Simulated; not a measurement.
# C7H14: molecular dynamics (part 1 of 3)

System: C7H14.
Method: RKS PBE/6-31G*.

The geometry comes from this level: PBE0-D4/def2-TZVP. Figures and captions count atoms from 1; the log counts them from 0 in places.

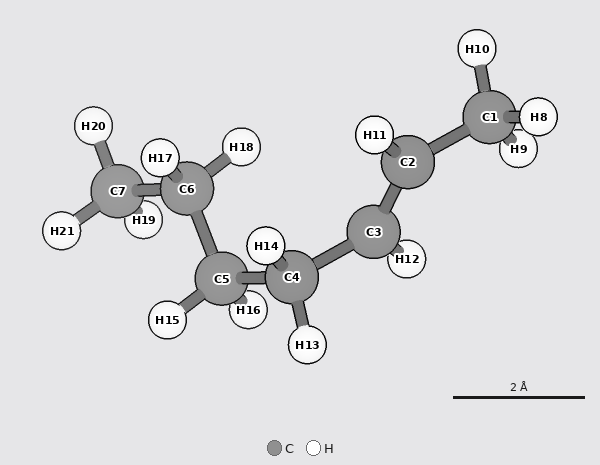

The structure as given in the input (ball-and-stick view, seen at a tilt; atoms are numbered from 1 in the order of the input). Bond lengths as drawn: C–C 1.33 to 1.53 Å and C–H 1.09 to 1.10 Å.

Input
```yaml
crystal:
  periodic: [false, false, false]
  atoms:
    - {symbol: C, position_ang: [-0.055106, -2.745895, -1.978676]}
    - {symbol: C, position_ang: [0.321561, -2.046567, -0.718049]}
    - {symbol: C, position_ang: [-0.508364, -1.347720, 0.046536]}
    - {symbol: C, position_ang: [-0.137260, -0.642869, 1.308517]}
    - {symbol: C, position_ang: [-0.394681, 0.862461, 1.255449]}
    - {symbol: C, position_ang: [0.471097, 1.592610, 0.242639]}
    - {symbol: C, position_ang: [0.198162, 3.085700, 0.201519]}
    - {symbol: H, position_ang: [0.144986, -3.820234, -1.911839]}
    - {symbol: H, position_ang: [-1.114409, -2.611704, -2.207060]}
    - {symbol: H, position_ang: [0.526785, -2.372510, -2.827614]}
    - {symbol: H, position_ang: [1.364287, -2.126304, -0.411473]}
    - {symbol: H, position_ang: [-1.552002, -1.261735, -0.260316]}
    - {symbol: H, position_ang: [-0.714233, -1.066229, 2.139870]}
    - {symbol: H, position_ang: [0.918631, -0.828592, 1.534414]}
    - {symbol: H, position_ang: [-0.226871, 1.289030, 2.251012]}
    - {symbol: H, position_ang: [-1.452555, 1.039997, 1.023966]}
    - {symbol: H, position_ang: [1.526647, 1.415689, 0.481871]}
    - {symbol: H, position_ang: [0.312461, 1.156925, -0.749165]}
    - {symbol: H, position_ang: [-0.842769, 3.288008, -0.066950]}
    - {symbol: H, position_ang: [0.832795, 3.591002, -0.530216]}
    - {symbol: H, position_ang: [0.380851, 3.548915, 1.175554]}
basis:
  gaussian: {orbitals: "6-31G*"}
hamiltonian: {xc: {name: PBE}}
md: {timestep: 0.5 fs, n_steps: 30, ensemble: nve, temperature: 1500, initial_velocities: maxwell_boltzmann, seed: 980}
```

Hardware: 2 CPU threads, shared host.

Launched with:
```bash
dft run in.yaml --threads 2 --pin off --events-out ev --progress --plain --max-ram 32768MiB --backend cpu
```

Output
```
Functional definition: PBE
  name "PBE"
  cite "Perdew, Burke & Ernzerhof, Phys. Rev. Lett. 77, 3865 (1996) doi:10.1103/PhysRevLett.77.3865"
  parent pbe
  parameter kappa = 0.804
  parameter beta = 0.06672455060314922
  exchange = pbe_x(kappa = kappa, mu = beta*pi^2/3)
  correlation = pbe_c(beta = beta)
1785 factors; their error is unknown
mean field evaluation 1: about -7460.1951 eV, gradient 8.0e1 eV
mean field evaluation 2: about -7443.7245 eV, gradient 1.1e2 eV
mean field evaluation 4: about -7476.4890 eV, gradient 8.6e0 eV
mean field evaluation 8: about -7476.5336 eV, gradient 5.3e-1 eV
mean field evaluation 16: about -7476.5342 eV, gradient 8.3e-5 eV
mean field -7476.53421794 eV, -274.7575647323 hartree, gradient 2.7e-5 eV, S^2 0.000000; 0 other end points of the search recorded, 0 dependent functions left out
the calculation of the forces begins
reference -7476.53424728 eV, -274.7575658105 hartree; 28, 28 occupied and 105, 105 virtual orbitals, 1785 factors
md step     0: t =     0.00 fs  T =  1500.0 K  F+E_penalty+E_count = -7476.53421794 eV  E_kin = 3.683910 eV  conserved = -7472.85030797 eV  (28 SCF iters)
these checks for a lower state are left out or cut short: starts, cluster_reference, orbital_swaps, neighbouring_geometries, increment
1785 factors; their error is unknown
mean field -7476.43141381 eV, -274.7537867503 hartree, gradient 1.5e-5 eV, S^2 0.000000; 0 other end points of the search recorded, 0 dependent functions left out
the calculation of the forces begins
reference -7476.43144324 eV, -274.7537878320 hartree; 28, 28 occupied and 105, 105 virtual orbitals, 1785 factors
md step     1: t =     0.50 fs  T =  1459.0 K  F+E_penalty+E_count = -7476.43141381 eV  E_kin = 3.583167 eV  conserved = -7472.84824637 eV  (30 SCF iters)
[... from here on the SCF iterations and repeated set-up lines of each step are left out, up to the last step ...]
md step     2: t =     1.00 fs  T =  1339.5 K  F+E_penalty+E_count = -7476.13157851 eV  E_kin = 3.289719 eV  conserved = -7472.84185940 eV  (30 SCF iters)
md step     3: t =     1.50 fs  T =  1180.4 K  F+E_penalty+E_count = -7475.73272757 eV  E_kin = 2.899077 eV  conserved = -7472.83365089 eV  (30 SCF iters)
md step     4: t =     2.00 fs  T =  1030.6 K  F+E_penalty+E_count = -7475.35883213 eV  E_kin = 2.530979 eV  conserved = -7472.82785343 eV  (31 SCF iters)
md step     5: t =     2.50 fs  T =   924.5 K  F+E_penalty+E_count = -7475.09771406 eV  E_kin = 2.270442 eV  conserved = -7472.82727180 eV  (31 SCF iters)
md step     6: t =     3.00 fs  T =   867.4 K  F+E_penalty+E_count = -7474.96075592 eV  E_kin = 2.130177 eV  conserved = -7472.83057923 eV  (30 SCF iters)
md step     7: t =     3.50 fs  T =   841.2 K  F+E_penalty+E_count = -7474.90011539 eV  E_kin = 2.065886 eV  conserved = -7472.83422985 eV  (31 SCF iters)
md step     8: t =     4.00 fs  T =   823.5 K  F+E_penalty+E_count = -7474.85865416 eV  E_kin = 2.022586 eV  conserved = -7472.83606773 eV  (31 SCF iters)
md step     9: t =     4.50 fs  T =   801.0 K  F+E_penalty+E_count = -7474.80327751 eV  E_kin = 1.967104 eV  conserved = -7472.83617321 eV  (31 SCF iters)
md step    10: t =     5.00 fs  T =   770.0 K  F+E_penalty+E_count = -7474.72675470 eV  E_kin = 1.891142 eV  conserved = -7472.83561300 eV  (31 SCF iters)
md step    11: t =     5.50 fs  T =   732.3 K  F+E_penalty+E_count = -7474.63367859 eV  E_kin = 1.798393 eV  conserved = -7472.83528511 eV  (31 SCF iters)
md step    12: t =     6.00 fs  T =   689.0 K  F+E_penalty+E_count = -7474.52757244 eV  E_kin = 1.692102 eV  conserved = -7472.83547030 eV  (31 SCF iters)
md step    13: t =     6.50 fs  T =   639.6 K  F+E_penalty+E_count = -7474.40666437 eV  E_kin = 1.570849 eV  conserved = -7472.83581567 eV  (31 SCF iters)
md step    14: t =     7.00 fs  T =   583.7 K  F+E_penalty+E_count = -7474.26902112 eV  E_kin = 1.433490 eV  conserved = -7472.83553140 eV  (31 SCF iters)
md step    15: t =     7.50 fs  T =   525.3 K  F+E_penalty+E_count = -7474.12390710 eV  E_kin = 1.290076 eV  conserved = -7472.83383127 eV  (32 SCF iters)
md step    16: t =     8.00 fs  T =   477.1 K  F+E_penalty+E_count = -7474.00239442 eV  E_kin = 1.171755 eV  conserved = -7472.83063920 eV  (32 SCF iters)
md step    17: t =     8.50 fs  T =   459.9 K  F+E_penalty+E_count = -7473.95671170 eV  E_kin = 1.129496 eV  conserved = -7472.82721584 eV  (32 SCF iters)
md step    18: t =     9.00 fs  T =   494.4 K  F+E_penalty+E_count = -7474.04000133 eV  E_kin = 1.214109 eV  conserved = -7472.82589253 eV  (51 SCF iters)
md step    19: t =     9.50 fs  T =   587.6 K  F+E_penalty+E_count = -7474.27164283 eV  E_kin = 1.443136 eV  conserved = -7472.82850679 eV  (31 SCF iters)
md step    20: t =    10.00 fs  T =   723.3 K  F+E_penalty+E_count = -7474.61109975 eV  E_kin = 1.776398 eV  conserved = -7472.83470190 eV  (30 SCF iters)
md step    21: t =    10.50 fs  T =   864.1 K  F+E_penalty+E_count = -7474.96406756 eV  E_kin = 2.122150 eV  conserved = -7472.84191794 eV  (30 SCF iters)
md step    22: t =    11.00 fs  T =   966.6 K  F+E_penalty+E_count = -7475.22096506 eV  E_kin = 2.373936 eV  conserved = -7472.84702942 eV  (31 SCF iters)
md step    23: t =    11.50 fs  T =  1000.3 K  F+E_penalty+E_count = -7475.30452119 eV  E_kin = 2.456633 eV  conserved = -7472.84788786 eV  (30 SCF iters)
md step    24: t =    12.00 fs  T =   960.6 K  F+E_penalty+E_count = -7475.20306303 eV  E_kin = 2.359083 eV  conserved = -7472.84398013 eV  (30 SCF iters)
md step    25: t =    12.50 fs  T =   871.7 K  F+E_penalty+E_count = -7474.97772986 eV  E_kin = 2.140854 eV  conserved = -7472.83687573 eV  (31 SCF iters)
md step    26: t =    13.00 fs  T =   776.3 K  F+E_penalty+E_count = -7474.73682383 eV  E_kin = 1.906539 eV  conserved = -7472.83028483 eV  (31 SCF iters)
md step    27: t =    13.50 fs  T =   713.3 K  F+E_penalty+E_count = -7474.57970388 eV  E_kin = 1.751763 eV  conserved = -7472.82794054 eV  (31 SCF iters)
md step    28: t =    14.00 fs  T =   697.3 K  F+E_penalty+E_count = -7474.54273267 eV  E_kin = 1.712542 eV  conserved = -7472.83019057 eV  (30 SCF iters)
md step    29: t =    14.50 fs  T =   716.4 K  F+E_penalty+E_count = -7474.59342350 eV  E_kin = 1.759429 eV  conserved = -7472.83399457 eV  (31 SCF iters)
these checks for a lower state are left out or cut short: starts, cluster_reference, orbital_swaps, neighbouring_geometries, increment
1785 factors; their error is unknown
mean field evaluation 256: about -7474.6727 eV, gradient 1.4e-5 eV
mean field -7474.67274134 eV, -274.6891567293 hartree, gradient 1.4e-5 eV, S^2 0.000000; 0 other end points of the search recorded, 0 dependent functions left out
the calculation of the forces begins
reference -7474.67277156 eV, -274.6891578396 hartree; 28, 28 occupied and 105, 105 virtual orbitals, 1785 factors
1785 factors; their error is unknown
mean field -7474.67274134 eV, -274.6891567293 hartree, gradient 1.8e-5 eV, S^2 0.000000; 1 other end points of the search recorded, 0 dependent functions left out
the calculation of the forces begins
reference -7474.67277156 eV, -274.6891578396 hartree; 28, 28 occupied and 105, 105 virtual orbitals, 1785 factors
md step    30: t =    15.00 fs  T =   747.7 K  F+E_penalty+E_count = -7474.67274134 eV  E_kin = 1.836281 eV  conserved = -7472.83646042 eV  (51 SCF iters)
```

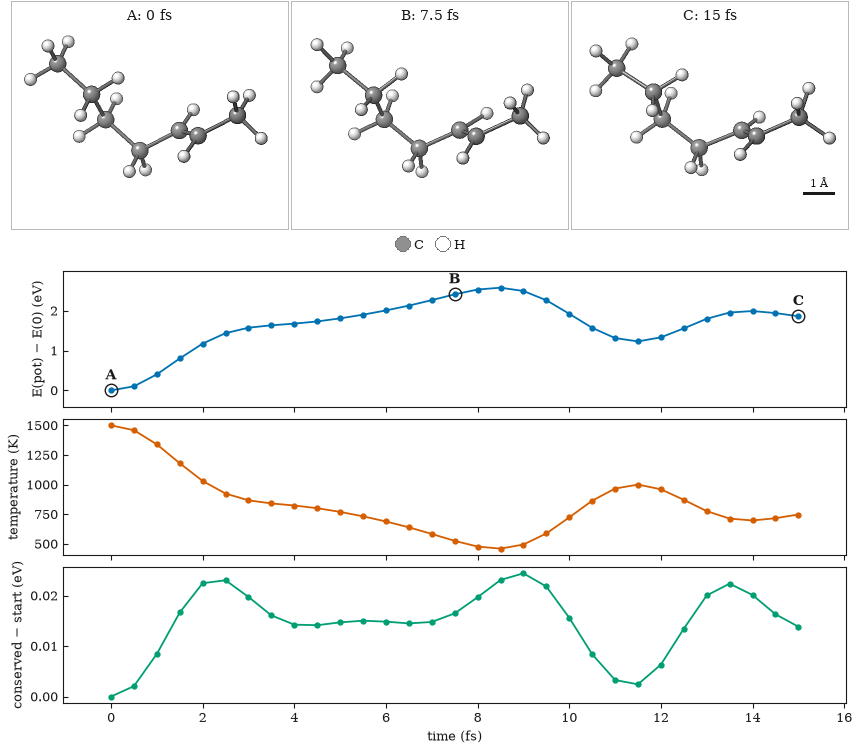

Frames of the molecular dynamics (ball-and-stick, seen at a tilt) above the curves, on which the letters mark them. The trajectory kept here has 31 frames over 15 fs. The temperature starts at 1500 K, ranges from 460 to 1500 K and averages 724 K over the second half. The potential energy ends 1.861 eV above its first value. The conserved quantity stays within 0.024 eV. After an unweighted best fit of the last frame on the first, the root-mean-square displacement is 0.26 Å, and H20 has moved furthest (0.51 Å).

```
Total energy: -7474.67277156 eV, -274.6891578396 hartree
Atom 0 at    -0.041385    -2.828196    -1.959578 Å, force    -0.193982    -0.320413    -2.273912 eV/Å
Atom 1 at     0.367335    -2.011716    -0.695184 Å, force     1.273761    -2.123771    -2.228326 eV/Å
Atom 2 at    -0.556282    -1.403523     0.016870 Å, force     0.310623     2.060095     3.165774 eV/Å
Atom 3 at    -0.229016    -0.552135     1.290879 Å, force     2.220891    -1.757007    -0.213103 eV/Å
Atom 4 at    -0.321914     0.967461     1.259747 Å, force    -1.707471    -1.371980    -3.535638 eV/Å
Atom 5 at     0.540747     1.576856     0.075953 Å, force    -1.569450    -0.168981     1.674251 eV/Å
Atom 6 at     0.151918     3.048471     0.377485 Å, force    -0.715583     0.581600    -2.335241 eV/Å
Atom 7 at    -0.141042    -4.015115    -1.911038 Å, force     0.439639     2.131952     0.411395 eV/Å
Atom 8 at    -1.091387    -2.481385    -2.424241 Å, force     2.007074    -0.510592     1.111519 eV/Å
Atom 9 at     0.752864    -2.629877    -2.841266 Å, force    -1.501101    -0.414019     1.698420 eV/Å
Atom 10 at     1.492017    -2.004662    -0.464499 Å, force    -1.481415     0.224416    -0.146854 eV/Å
Atom 11 at    -1.593314    -1.542409    -0.133978 Å, force    -1.448598    -0.169730    -0.803490 eV/Å
Atom 12 at    -0.725916    -0.944507     2.220659 Å, force     0.132144    -0.065841    -0.618860 eV/Å
Atom 13 at     0.916321    -0.793614     1.379296 Å, force    -1.494201     0.404736     0.532802 eV/Å
Atom 14 at    -0.059448     1.343362     2.221879 Å, force     0.218865     0.637050     1.027550 eV/Å
Atom 15 at    -1.417894     1.291219     0.939649 Å, force     1.631091    -0.536707     1.145323 eV/Å
Atom 16 at     1.565949     1.175685     0.042399 Å, force     0.479117     0.778970     0.704423 eV/Å
Atom 17 at     0.149515     1.122799    -0.842822 Å, force    -0.486552     0.501448    -0.355480 eV/Å
Atom 18 at    -0.993672     3.174371    -0.002643 Å, force     2.476557     0.062068     1.196479 eV/Å
Atom 19 at     0.756795     3.848868    -0.082310 Å, force    -0.031881    -0.081401    -0.546935 eV/Å
Atom 20 at     0.303252     3.226874     1.442823 Å, force    -0.559528     0.138107     0.389904 eV/Å
Dipole moment:    -0.007714    -0.018148     0.015646 e Å
```

Trajectory as extended XYZ (Å, eV, eV/Å), 31 frames, from step=0 to step=30
```
21
Properties=species:S:1:pos:R:3:forces:R:3 step=0 time_fs=0.0 energy=-7476.53422 temperature=1500.0
C    -0.0551   -2.7459   -1.9787    0.0425   0.0161   0.0483
C     0.3216   -2.0466   -0.7180    0.3832  -0.3494  -0.4098
C    -0.5084   -1.3477    0.0465   -0.3839   0.3126   0.3943
C    -0.1373   -0.6429    1.3085   -0.0547  -0.0418  -0.0161
C    -0.3947    0.8625    1.2554    0.0187   0.0029   0.0244
C     0.4711    1.5926    0.2426   -0.0089   0.0616  -0.0047
C     0.1982    3.0857    0.2015    0.0226   0.0063  -0.0199
H     0.1450   -3.8202   -1.9118    0.0628  -0.3853  -0.0117
H    -1.1144   -2.6117   -2.2071   -0.3652   0.0319  -0.1039
H     0.5268   -2.3725   -2.8276    0.1902   0.1038  -0.3225
H     1.3643   -2.1263   -0.4115    0.3695  -0.0464   0.0861
H    -1.5520   -1.2617   -0.2603   -0.3669   0.0407  -0.0862
H    -0.7142   -1.0662    2.1399   -0.1899  -0.1440   0.3178
H     0.9186   -0.8286    1.5344    0.3615  -0.0644   0.1027
H    -0.2269    1.2890    2.2510    0.0433   0.1537   0.3487
H    -1.4526    1.0400    1.0240   -0.3639   0.0671  -0.0671
H     1.5266    1.4157    0.4819    0.3652  -0.0598   0.0727
H     0.3125    1.1569   -0.7492   -0.0454  -0.1560  -0.3395
H    -0.8428    3.2880   -0.0669   -0.3524   0.0863  -0.0901
H     0.8328    3.5910   -0.5302    0.2141   0.1906  -0.2498
H     0.3809    3.5489    1.1756    0.0576   0.1736   0.3260
21
Properties=species:S:1:pos:R:3:forces:R:3 step=1 time_fs=0.5 energy=-7476.43141 temperature=1459.0
C    -0.0597   -2.7523   -1.9788    0.1327   0.0535  -0.3151
C     0.3280   -2.0436   -0.7181    0.3660  -0.3261  -0.0826
C    -0.5153   -1.3459    0.0471    1.3692  -0.0969   0.5117
C    -0.1437   -0.6374    1.3060    0.5325  -0.1885   0.1752
C    -0.3854    0.8652    1.2545   -0.9752  -0.1324  -0.6887
C     0.4720    1.5852    0.2430   -0.3845   0.6600  -0.1952
C     0.2024    3.0841    0.2040   -1.2848  -0.2251   0.0079
H     0.1537   -3.8424   -1.9113   -0.1459   0.1865  -0.0750
H    -1.1338   -2.5913   -2.2275    0.3441  -0.1550   0.0785
H     0.5531   -2.3618   -2.8236   -0.1930  -0.1783   0.0563
H     1.3815   -2.1295   -0.3985   -0.0871   0.0104  -0.1152
H    -1.5201   -1.2973   -0.2593   -1.8146   0.2110  -0.4489
H    -0.7064   -1.0626    2.1472   -0.2018  -0.1184   0.2805
H     0.9319   -0.8174    1.5304   -0.1591  -0.0395  -0.0253
H    -0.2347    1.2944    2.2250    0.2090   0.4251   1.1440
H    -1.4616    1.0569    1.0128    0.2468  -0.0675   0.0543
H     1.5189    1.4329    0.4605    0.8941  -0.2784   0.1812
H     0.2842    1.1651   -0.7396    0.0118  -0.3274  -0.6419
H    -0.8716    3.2885   -0.0490    0.4693  -0.0847  -0.0039
H     0.8193    3.6145   -0.5062    0.4646   0.3146  -0.5389
H     0.3560    3.5223    1.1833    0.2061   0.3573   0.6410
21
Properties=species:S:1:pos:R:3:forces:R:3 step=2 time_fs=1.0 energy=-7476.13158 temperature=1339.5
C    -0.0643   -2.7588   -1.9789    0.2783   0.1347  -0.6209
C     0.3344   -2.0407   -0.7181    0.3137  -0.3071   0.2238
C    -0.5220   -1.3441    0.0478    3.1951  -0.4053   0.6914
C    -0.1499   -0.6320    1.3035    1.0239  -0.3298   0.3744
C    -0.3763    0.8679    1.2534   -1.8380  -0.2958  -1.3584
C     0.4729    1.5779    0.2434   -0.7115   1.1967  -0.4289
C     0.2063    3.0825    0.2065   -2.3603  -0.4233   0.1031
H     0.1620   -3.8642   -1.9109   -0.3371   0.6897  -0.1312
H    -1.1524   -2.5713   -2.2477    0.9546  -0.3435   0.2556
H     0.5790   -2.3516   -2.8195   -0.5561  -0.4400   0.3710
H     1.3985   -2.1327   -0.3858   -0.4965   0.0674  -0.3048
H    -1.4925   -1.3324   -0.2594   -3.3331   0.2911  -0.8566
H    -0.6991   -1.0593    2.1552   -0.1954  -0.0793   0.2142
H     0.9448   -0.8062    1.5263   -0.6159  -0.0306  -0.1350
H    -0.2420    1.3008    2.2018    0.3523   0.7046   1.9207
H    -1.4701    1.0737    1.0017    0.7541  -0.1928   0.1599
H     1.5133    1.4495    0.4396    1.3700  -0.4712   0.2593
H     0.2561    1.1725   -0.7315    0.0712  -0.4647  -0.8796
H    -0.8994    3.2889   -0.0311    1.1398  -0.2193   0.0249
H     0.8069    3.6387   -0.4836    0.6642   0.4208  -0.7616
H     0.3317    3.4966    1.1925    0.3267   0.4977   0.8788
21
Properties=species:S:1:pos:R:3:forces:R:3 step=3 time_fs=1.5 energy=-7475.73273 temperature=1180.4
C    -0.0688   -2.7652   -1.9792    0.4720   0.2558  -0.8468
C     0.3410   -2.0379   -0.7181    0.2149  -0.2966   0.4913
C    -0.5281   -1.3423    0.0486    4.7313  -0.5943   0.8325
C    -0.1560   -0.6266    1.3011    1.4080  -0.4634   0.5767
C    -0.3676    0.8705    1.2520   -2.5411  -0.4370  -1.8590
C     0.4736    1.5708    0.2436   -0.9232   1.6508  -0.7161
C     0.2098    3.0807    0.2090   -3.1658  -0.5409   0.2559
H     0.1695   -3.8843   -1.9108   -0.5039   1.1017  -0.1775
H    -1.1687   -2.5520   -2.2673    1.4420  -0.5211   0.4171
H     0.6035   -2.3424   -2.8144   -0.8766  -0.6673   0.6062
H     1.4143   -2.1357   -0.3738   -0.8357   0.1213  -0.4729
H    -1.4729   -1.3668   -0.2615   -4.5743   0.2697  -1.2029
H    -0.6922   -1.0562    2.1637   -0.1757  -0.0296   0.1227
H     0.9562   -0.7952    1.5219   -0.9879  -0.0372  -0.2221
H    -0.2485    1.3089    2.1831    0.4574   0.9362   2.5531
H    -1.4767    1.0900    0.9911    1.1448  -0.3031   0.2461
H     1.5110    1.4649    0.4192    1.7157  -0.6292   0.2967
H     0.2280    1.1788   -0.7256    0.1427  -0.5568  -1.0243
H    -0.9244    3.2887   -0.0131    1.6489  -0.3178   0.0071
H     0.7962    3.6639   -0.4627    0.7850   0.4741  -0.8851
H     0.3082    3.4721    1.2038    0.4215   0.5847   1.0013
21
Properties=species:S:1:pos:R:3:forces:R:3 step=4 time_fs=2.0 energy=-7475.35883 temperature=1030.6
C    -0.0732   -2.7716   -1.9797    0.6999   0.4093  -0.9884
C     0.3475   -2.0351   -0.7180    0.0666  -0.2969   0.7092
C    -0.5332   -1.3407    0.0496    5.5736  -0.7060   0.7996
C    -0.1618   -0.6214    1.2988    1.6898  -0.5880   0.7776
C    -0.3594    0.8730    1.2503   -3.0809  -0.4930  -2.0669
C     0.4742    1.5641    0.2437   -0.9636   2.0159  -1.0609
C     0.2126    3.0789    0.2115   -3.7040  -0.5424   0.4513
H     0.1758   -3.9017   -1.9111   -0.6430   1.4145  -0.2125
H    -1.1816   -2.5341   -2.2859    1.8033  -0.6799   0.5573
H     0.6260   -2.3348   -2.8080   -1.1420  -0.8537   0.7607
H     1.4281   -2.1385   -0.3630   -1.0933   0.1698  -0.6134
H    -1.4642   -1.4005   -0.2665   -5.1469   0.1939  -1.3508
H    -0.6857   -1.0532    2.1725   -0.1488   0.0266   0.0131
H     0.9652   -0.7842    1.5170   -1.2680  -0.0573  -0.2854
H    -0.2539    1.3193    2.1705    0.5153   1.0559   2.9137
H    -1.4806    1.1055    0.9810    1.4222  -0.3959   0.3127
H     1.5128    1.4789    0.3996    1.8657  -0.7506   0.2917
H     0.2004    1.1837   -0.7221    0.2351  -0.5995  -1.0613
H    -0.9454    3.2877    0.0048    2.0097  -0.3852  -0.0439
H     0.7873    3.6903   -0.4440    0.8116   0.4442  -0.8923
H     0.2857    3.4490    1.2176    0.4977   0.6182   0.9890
```

The run behind this (21 atoms in its input) needed 1.7 min of wall time on 2 threads of AMD EPYC 7R13. The machine was shared with other jobs. The program was a development build.
